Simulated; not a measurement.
# How the lattice of PtSe₂ takes up heat

Sudovikovite (PtSe₂, space group P3̄m1, No. 164), with a = 3.744 Å and c = 4.752 Å. The phonons behind the curve were computed with LDA by linear response on a 3 × 3 × 2 mesh of wavevectors.

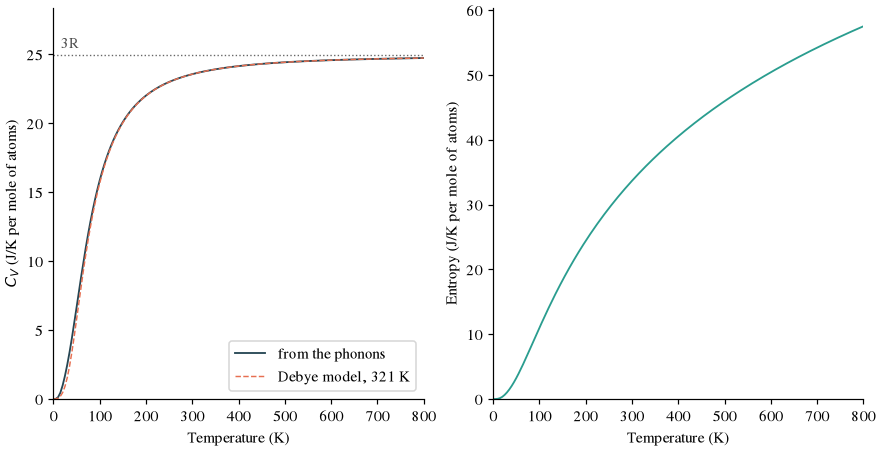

At 300 K the heat capacity is 23.6 J/K per mole of atoms, 95 % of the classical 3R = 24.9. Half of 3R is reached at 78 K and 90 % at 218 K. The highest phonon frequency is 233 cm⁻¹, which corresponds to 335 K: far below that temperature the stiffest modes are hardly excited. The dashed line is a Debye model with 321 K, taken from the second moment of the spectrum. It departs most near 35 K, where it is 1.0 J/K lower than the sum over the computed modes. The vibrational entropy at 300 K is 33.7 J/K per mole of atoms. All of this is harmonic, at constant volume.

Run time: 32 min on 4 threads of Arm Neoverse V1, shared host (DFPT phonons, LDA, PtSe2, 3 atoms, k-mesh 12×12×8, cutoff 1170.1 eV, q-mesh 3×3×2).
